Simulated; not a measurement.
# Al_H in AlH3 (Fd-3m), charge +1, part 2 of 2

One charge state (+1) of a antisite in AlH3 (Fd-3m), run in a cell of 64 host atoms with 1 H taken out and 1 Al put in.

Plane-wave PAW DFT, PBEsol and r2SCAN; relaxation and single points of a defect supercell at fixed charge in a uniform background.

So far: Starting point; Relaxing the atoms, PBEsol.

### Step 2. Relaxing the atoms, PBEsol (continued)

Level of this step: plane-wave PAW DFT, PBEsol; relaxation of all atoms of a defect supercell at fixed charge in a uniform background.

Step by step:

| step | energy less that of the first step (eV) | largest force component (eV/Å) |
| --- | --- | --- |
| 1 | 0.0000 | 13.1282 |
| 2 | -6.1767 | 5.9096 |
| 3 | -8.4738 | 4.7213 |
| 4 | -9.6625 | 3.5043 |
| 5 | -10.4403 | 2.1988 |
| 6 | -10.9113 | 1.2219 |
| 7 | -11.1997 | 0.7896 |
| 8 | -11.3860 | 0.3613 |
| 9 | -11.4929 | 0.1605 |
| 10 | -11.5353 | 0.0865 |
| 11 | -11.5403 | 0.0414 |
| 12 | -11.5441 | 0.0137 |

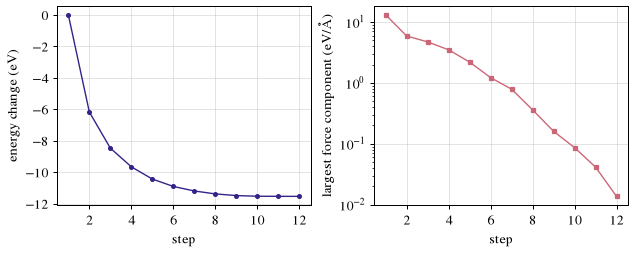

Energy and largest force along the relaxation.

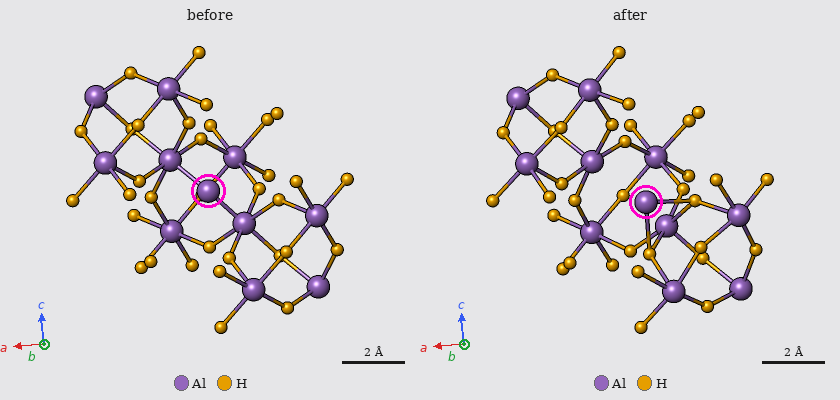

Before and after: the atoms that start within 5 Å of the centre. Al32, which moves most, is ringed if it is among them. Bonds to atoms that aren't drawn are left out.

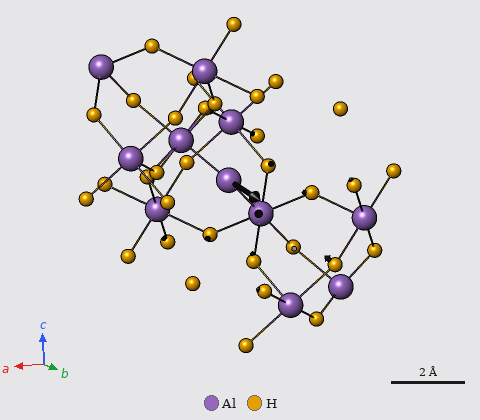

Displacements in the relaxation from the typed sites near the centre, scaled, the mean shift taken out; the longest in the cell stands for 1.65 Å. Bonds to atoms that aren't drawn are left out.

The atoms that moved most (Å, from the sites as typed, ahead of the random displacement, the mean shift of all atoms taken out):

| atom | dx | dy | dz | length |
| --- | --- | --- | --- | --- |
| Al32 | -0.420 | 1.543 | -0.421 | 1.654 |
| Al6 | -0.046 | -0.284 | -0.047 | 0.292 |
| H50 | 0.199 | -0.069 | 0.199 | 0.290 |
| H42 | 0.168 | -0.004 | 0.015 | 0.169 |
| H58 | 0.015 | -0.004 | 0.167 | 0.167 |
| H20 | 0.013 | -0.110 | -0.097 | 0.147 |
| H34 | -0.097 | -0.109 | 0.014 | 0.146 |
| H54 | -0.050 | -0.105 | -0.049 | 0.126 |

The largest force component ends at 0.0137 eV/Å, within the tolerance of 0.02 eV/Å. The energy fell by 11.54 eV, counted from the randomly displaced start.

Neighbours of Al32 at the end:

| atom | distance (Å) |
| --- | --- |
| H42 | 1.979 |
| H58 | 1.980 |
| H50 | 2.401 |
| H23 | 2.594 |
| H37 | 2.596 |
| Al6 | 2.694 |
| H48 | 2.965 |
| H64 | 2.967 |

### Step 3. Levels and charges at this geometry

The relaxed structure is kept and the sampling changed to a 2×2×2 shifted mesh. This run also reports how far each state near the gap is spread, and the spin density at the nuclei.

The sampling is now a 2×2×2 shifted mesh.

File qp1_M1.point/input.yaml:

```yaml
crystal:
  checkpoint: "../qp1_M1.relax.run"
  host: checkpoint
total_charge: 1
basis:
  ecutwfc: 420
  xc_grid: 2
hamiltonian:
  xc: pbesol
kpoints:
  mp_grid: { grid: [2, 2, 2], shift: [0.5, 0.5, 0.5] }
magnetization:
  spin_polarized: true
  initial_magnetization: 1
  spin_locking: { lock_magnetization: hard }
scf:
  occupations: { method: fermi_dirac, width: 0.01 }
  max_iter: 80
output:
  forces: true
  eigenvalues: true
  charged_corrections:
    epsilon: 3.61
    static_epsilon: 7.73
    defect_position: [0.5, 0.696701, 0.5]
  eigenstates: { localisation: true }
  populations: true
  efg: {}
checkpoint:
  read: "../qp1_M1.relax.run"
  write: "../qp1_M1.point.run"
  compress: false
  write_wavefunctions: false
  write_every: 100000
```

Launch:

```console
dft run input.yaml --threads 4 --pin off --max-ram 7536MiB --backend cpu --events-out ev --progress --plain --runs-dir out
```

Numbers of over 12 decimals in the logs are rounded to 6 here.

The log of the run:

```text
[...]
crystal.checkpoint: the structure is that of <dir>, a `relax` run, at its step 12: its result, under pbesol at a charge of 1 e; 64 atoms read, 0 with a starting moment; crystal.structure_sha256 for this input is
[...]
Crystal: 64 atoms, lattice volume = 734.122 Å³
Basis set: ecut = 420 eV, 14363 PW (Γ), exchange–correlation on 128×128×128 points (8 copies of the dense FFT grid, shifted against one another)
Bands: 113, of which v1, the nominal top of the filled ones, is band 49 counted from 1 (48 counted from 0)
Symmetry: 1 space group operations
[...]
k-points: 4 of 8 (time reversal used)
[...]
Stability of the state it starts from, as read at its close in the collinear treatment: not read negative (Ritz values of 1 − χ₀K, real part plus size of imaginary part, from 1.0 to 1.2, by its mixing steps under no symmetry); [...]
Starting moments: Σ|m| = 1 μB on 64 of 64 sites; this step starts from the density that it was given
[...]
iter 1 solved again at ethr=5.46e-6 eV; its pass at ethr=3.10e-3 eV (dr2=5.29e-3 eV) is discarded
[...]
SCF iter   7: F=-9651.317421 eV  HF=-9651.317421 eV  |F-HF|=1.36e-9  |Δ(HF+E_count)|=   1.95e-8  Δρ=1.52e-7 (↑1.34e-7 ↓1.52e-7)  dr2=1.24e-9  dr2_m=2.67e-11  M=1.000 μB ∫|m|=1.060 μB  ethr=2.25e-11  ⟨swp⟩=3.8  Hψ=2161  notcnv=0
SCF 1 converged in 7 iterations: F = -9651.317421 eV  dr2 = 1.24e-9
[...]
SCF converged after 7 iterations
[...]
Magnetization: 1.0000 μB (49.0000 up, 48.0000 down)
Absolute magnetization: 1.0667 μB (∫|ρ↑−ρ↓|, with the PAW one-centre terms)
[...]
Per-site moments (μB) at R_I (Å): [(0.000781573, 0.705903), (0.00140247, 0.698161), (0.00221732, 0.704120), [... 61 left out ...]
Free energy (F): -9651.317421 eV
[...]
Internal energy: -9651.317421 eV  (E = F + TS)
E sigma→0 (E₀):  -9651.317421 eV
Fermi energy:    1.465412 (↑ 2.187565, ↓ 0.852955) eV
[...]
--- Forces (eV/Å), atoms counted from 1 ---
  atom   1  Al     0.00243724     0.00013468     0.00326327
  atom   2  Al    -0.00821498    -0.02730747    -0.00329299
  [... 3 atoms left out ...]
  atom   6  Al     0.01044080     0.00005385     0.01845656
  [... 9 atoms left out ...]
  atom  16  Al    -0.02616283     0.00679270    -0.02787586
  [... 3 atoms left out ...]
  atom  20  H     -0.01257457    -0.00051682    -0.01008483
  [... 3 atoms left out ...]
  atom  24  H      0.02109327     0.01612057    -0.01468053
  [... 7 atoms left out ...]
  atom  32  Al     0.04906116    -0.01910391     0.05048741
  [... 7 atoms left out ...]
  atom  40  H     -0.01489951     0.01439778     0.02020606
  [... 1 atom left out ...]
  atom  42  H     -0.00244645    -0.00234258     0.00242656
  [... 5 atoms left out ...]
  atom  48  H     -0.02754319    -0.01767555     0.01379144
  [... 9 atoms left out ...]
  atom  58  H      0.00477222    -0.00424473     0.00190962
  [... 5 atoms left out ...]
  atom  64  H      0.01306816    -0.01845176    -0.03036286
  max |Σ_I F_I| component: 5.81e-6 eV/Å
--- PAW observables at the nuclei: V_zz in 10²¹ V/m², potentials from the cell's mean, atoms counted from 1 ---
  [... 10 lines on atoms farther from the defect left out ...]
  atom   6  Al V_zz =    -0.496113   η = 0.5606   by run symmetry: allowed
            electrostatic potential = -1221.489922 V   contact ρ = 10041.542229 e/Å³   contact ρ_s (e/Å³): all electrons +1.389190, valence +1.399019
  [... 18 lines on atoms farther from the defect left out ...]
  atom  16  Al V_zz =    +1.071721   η = 0.2901   by run symmetry: allowed
[...]
atom  20  H  V_zz =    +1.179377   η = 0.2657   by run symmetry: allowed
[...]
atom  24  H  V_zz =    +1.249823   η = 0.1626   by run symmetry: allowed
[...]
atom  32  Al V_zz =    -2.345169   η = 0.7118   by run symmetry: allowed
[...]
atom  40  H  V_zz =    +1.249765   η = 0.1625   by run symmetry: allowed
[...]
atom  42  H  V_zz =    +0.618169   η = 0.5208   by run symmetry: allowed
[...]
atom  48  H  V_zz =    +1.099665   η = 0.2554   by run symmetry: allowed
[...]
atom  58  H  V_zz =    +0.620612   η = 0.5174   by run symmetry: allowed
[...]
atom  64  H  V_zz =    +1.100454   η = 0.2554   by run symmetry: allowed
[...]
--- Charged-cell corrections in eV (Makov–Payne, q = +1.000 e, ε = 3.610 of the electrons, 7.730 with the ions) ---
[...]
E_corr1          = +0.627283  (monopole, q²α_M/2εL)
  F Makov-Payne    = n/a  (the rows are of the electrons' constant alone; dft place-levels tells what screens the charge)
[...]
--- Band table (eV; the first three rows and the last of 8) ---
[...]
[... further k-points left out ...]
--- Löwdin populations: 64 sites ---
  site symbol       q [e]    m [muB]
     0     Al      2.2900     0.0057
     1     Al      2.3001     0.0189
  [... 3 atoms left out ...]
     5     Al      2.3537     0.1675
  [... 9 atoms left out ...]
    15     Al      2.4348     0.1416
  [... 3 atoms left out ...]
    19      H      1.1819     0.0169
  [... 3 atoms left out ...]
    23      H      1.1939     0.0171
  [... 7 atoms left out ...]
    31     Al      2.6491     0.3352
  [... 7 atoms left out ...]
    39      H      1.1939     0.0171
  [... 1 atom left out ...]
    41      H      1.1610     0.0087
  [... 5 atoms left out ...]
    47      H      1.1812     0.0065
  [... 9 atoms left out ...]
    57      H      1.1611     0.0086
  [... 5 atoms left out ...]
    63      H      1.1812     0.0065
  spilling = 0.013835 (of n_electrons = 97.000000)
```

Run time: 45 s. Hardware: 4 threads of Arm Neoverse V1, shared host; peak memory 2 GiB.

Under PBEsol at a 2×2×2 shifted mesh the largest force component on this structure is 0.05 eV/Å.

From eigenstates.tsv, first k-point; energies on the run's zero. The participation number counts the atoms that a state is spread over, of 64; bands count from 0.

| spin | band | energy (eV) | occupation | participation | largest share on | share |
| --- | --- | --- | --- | --- | --- | --- |
| down | 42 | -1.174 | 1.00 | 37.3 | H30 | 0.07 |
| down | 43 | -0.908 | 1.00 | 38.0 | H30 | 0.07 |
| down | 44 | -0.861 | 1.00 | 37.3 | H38 | 0.05 |
| down | 45 | -0.567 | 1.00 | 32.7 | H53 | 0.06 |
| down | 46 | -0.415 | 1.00 | 37.8 | H60 | 0.04 |
| down | 47 | -0.018 | 1.00 | 7.2 | Al32 | 0.35 |
| down | 48 | 1.715 | 0.00 | 13.7 | Al32 | 0.20 |
| down | 49 | 3.369 | 0.00 | 38.9 | Al32 | 0.09 |
| down | 50 | 3.407 | 0.00 | 47.9 | Al13 | 0.04 |
| down | 51 | 3.506 | 0.00 | 53.9 | Al16 | 0.04 |
| down | 52 | 3.615 | 0.00 | 25.7 | Al32 | 0.14 |
| up | 43 | -0.944 | 1.00 | 38.4 | H30 | 0.07 |
| up | 44 | -0.880 | 1.00 | 37.4 | H38 | 0.05 |
| up | 45 | -0.629 | 1.00 | 31.2 | Al32 | 0.08 |
| up | 46 | -0.432 | 1.00 | 37.6 | H60 | 0.04 |
| up | 47 | -0.186 | 1.00 | 10.8 | Al32 | 0.28 |
| up | 48 | 1.146 | 1.00 | 12.7 | Al32 | 0.21 |
| up | 49 | 3.287 | 0.00 | 33.0 | Al32 | 0.10 |
| up | 50 | 3.363 | 0.00 | 45.0 | Al32 | 0.06 |
| up | 51 | 3.424 | 0.00 | 51.9 | Al16 | 0.05 |
| up | 52 | 3.536 | 0.00 | 23.4 | Al32 | 0.15 |
| up | 53 | 3.659 | 0.00 | 40.2 | Al6 | 0.07 |

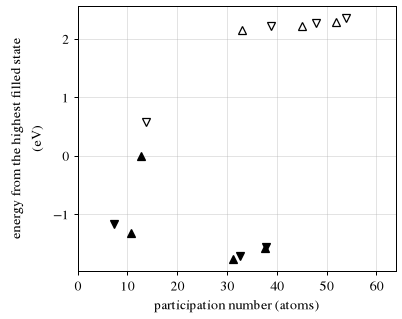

States next to the filling edge at the first k-point: energy against spread. Filled marks are occupied, open marks empty; triangles up and down are the spins.

Under PBEsol at the first k-point of a 2×2×2 shifted mesh, the highest filled state is spin up, spread over 13 of 64 atoms, and the lowest empty one, 0.57 eV above it, is spin down, spread over 14 of 64 atoms.

Valence electrons by atom (Löwdin), nearest atoms first, with the excess over far atoms of the same element, which can also hold differences between inequivalent host sites (the log counts sites from 0):

| atom | distance from the centre (Å) | electrons | excess |
| --- | --- | --- | --- |
| Al32 | 1.65 | 2.649 | 0.355 |
| Al16 | 1.68 | 2.435 | 0.141 |
| Al6 | 1.90 | 2.354 | 0.060 |
| H58 | 2.19 | 1.161 | -0.033 |
| H42 | 2.19 | 1.161 | -0.033 |
| H48 | 2.32 | 1.181 | -0.013 |
| H64 | 2.32 | 1.181 | -0.013 |
| H40 | 2.42 | 1.194 | 0.000 |

The largest moments in the atoms' spheres: Al32 0.04, H50 0.02, Al6 0.01, H40 0.01, H24 0.01, H34 0.01 μB.

Contact couplings A = (2/3) μ0 ge μB gN μN ρs / (2S h), for each element's most abundant magnetic isotope:

| atom | isotope | distance from the centre (Å) | contact spin density (e/Å³) | A (MHz) |
| --- | --- | --- | --- | --- |
| Al32 | 27Al | 1.65 | 1.65 | 284.6 |
| Al6 | 27Al | 1.90 | 1.39 | 240.0 |
| Al16 | 27Al | 1.68 | 0.854 | 147.6 |
| H50 | 1H | 3.64 | 0.0642 | 42.5 |
| H34 | 1H | 2.66 | 0.0458 | 30.3 |
| H20 | 1H | 2.65 | 0.0457 | 30.3 |
| H40 | 1H | 2.42 | 0.0454 | 30.1 |
| H24 | 1H | 2.43 | 0.0452 | 30.0 |
| Al3 | 27Al | 3.38 | 0.166 | 28.7 |
| Al9 | 27Al | 3.39 | 0.166 | 28.7 |

### Step 4. Single point on the relaxed structure, r2SCAN

r2SCAN on the same structure is run to see how far the result rests on the functional, though not on the errors that semilocal functionals share; the sampling changes too, to one point at (¼, ¼, ¼), so differences hold both changes.

The sampling is now one point at (¼, ¼, ¼).

File qp1_M1.r2scan/input.yaml:

```yaml
crystal:
  checkpoint: "../qp1_M1.relax.run"
  host: checkpoint
total_charge: 1
basis:
  ecutwfc: 500
  xc_grid: 2
hamiltonian:
  xc: r2scan
kpoints:
  mp_grid: { grid: [1, 1, 1], shift: [0.25, 0.25, 0.25] }
magnetization:
  spin_polarized: true
  initial_magnetization: 1
  spin_locking: { lock_magnetization: hard }
scf:
  occupations: { method: fermi_dirac, width: 0.01 }
  max_iter: 80
output:
  forces: true
  eigenvalues: true
  charged_corrections:
    epsilon: 3.61
    static_epsilon: 7.73
    defect_position: [0.5, 0.696701, 0.5]
checkpoint:
  write: "../qp1_M1.r2scan.run"
  compress: false
  write_wavefunctions: false
  write_every: 100000
```

The log of the run:

```text
[...]
Warning: This run holds its total moment fixed (magnetization.spin_locking.lock_magnetization: hard) and mixes its density by anderson or broyden (scf.mixing.algorithm, typed or taken by auto). [...]
[...]
Crystal: 64 atoms, lattice volume = 734.122 Å³
Basis set: ecut = 500 eV, 18805 PW (Γ), exchange–correlation on 144×144×144 points (8 copies of the dense FFT grid, shifted against one another)
Bands: 113, of which v1, the nominal top of the filled ones, is band 49 counted from 1 (48 counted from 0)
Symmetry: 1 space group operations
[...]
k-points: 1
[...]
Starting moments: Σ|m| = 1 μB on 64 of 64 sites
[...]
atom   2  Al    -0.05918594    -0.00466931    -0.04133501
  [... 3 atoms left out ...]
  atom   6  Al    -0.09326279    -0.12025706    -0.08485692
  [... 9 atoms left out ...]
  atom  16  Al     0.07283550    -0.06364577     0.07099073
  [... 3 atoms left out ...]
  atom  20  H     -0.07798213     0.03539887     0.14734633
  [... 3 atoms left out ...]
  atom  24  H      0.02807326    -0.00405812    -0.11915146
  [... 7 atoms left out ...]
  atom  32  Al    -0.01488760    -0.15049679    -0.01308122
  [... 7 atoms left out ...]
  atom  40  H     -0.11926188    -0.00619815     0.02728406
  [... 1 atom left out ...]
  atom  42  H      0.03700933     0.02447417    -0.08135105
  [... 5 atoms left out ...]
  atom  48  H      0.00944097    -0.02694887     0.15326426
  [... 9 atoms left out ...]
  atom  58  H     -0.07894130     0.02254177     0.04139306
  [... 5 atoms left out ...]
  atom  64  H      0.15256348    -0.02768451     0.00598353
  max |Σ_I F_I| component: 2.08e-3 eV/Å
[...]
E_corr1          = +0.627283  (monopole, q²α_M/2εL)
[...]
--- Band table (eV) ---
[...]
[key lines of the parts left out:]
SCF converged after 15 iterations
Magnetization: 1.0000 μB (49.0000 up, 48.0000 down)
Free energy (F): -9938.812342 eV
Fermi energy:    1.496556 (↑ 2.259101, ↓ 0.967590) eV
```

It took 35 s on 4 threads; peak memory 1.7 GiB.

Under r2SCAN at one point at (¼, ¼, ¼) the largest force component on this structure is 0.18 eV/Å, so it isn't at rest in these settings. Filled and empty levels lie 1.15 eV apart, against 0.57 eV under PBEsol at the same k-points.

The largest moments in the atoms' spheres: Al32 0.04, H50 0.02, Al6 0.02, H40 0.01, H24 0.01, H34 0.01 μB.

### Step 5. Outcome

```json
{
 "charge": "+1",
 "total moment": "1.00 μB, locked in the input",
 "energy gained in the first finished relaxation of this state as set up": "11.54 eV, from the randomly displaced start",
 "largest displacement from the ideal sites (PBEsol)": "1.65 Å",
 "neighbours of Al32 (PBEsol)": "H 1.98, H 1.98, H 2.40, H 2.59, H 2.60, Al 2.69 Å",
 "move of Al32 off its site": "1.65 Å",
 "highest filled state at the first k-point": "spin up, spread over 13 of 64 atoms",
 "lowest empty state at the first k-point": "0.57 eV above it, spin down, spread over 14 of 64 atoms",
 "largest contact hyperfine coupling": "285 MHz (27Al, Al32)"
}
```

**Reading.** At charge +1 the cell relaxes by 11.54 eV from its start (a figure that depends in part on that start) in its first finished relaxation; after the last one (PBEsol) atoms stand up to 1.65 Å from the ideal sites; at the first k-point the highest filled state is spread over 13 of 64 atoms and the lowest empty one lies 0.57 eV above it. The energy fell by 11.544 eV from the randomly displaced start; against the sites as typed, Al32 ends farthest off, by 1.65 Å, once the mean shift is taken out. Al32 ends 1.65 Å from where it was put, so the defect's name tells the start alone. Keep in mind: PBEsol makes the gap too small and tends to spread out bound carriers.

[Logs are printed without paths, hosts, clocks, repeated set-up lines and the standing remarks that a program may print on its own settings, such as how far it seeks lower states.]

[Hosts, paths, dates, database ids (printed as entryN), source tags and the programs' standing remarks are cut or masked in the printed files.]

[A defect's name tells the site on which it was built; relaxed atoms can leave that site.]

[For some hosts the program warned that the k-mesh of the response run may be too coarse for force constants and the static dielectric constant; such warnings are not shown here.]
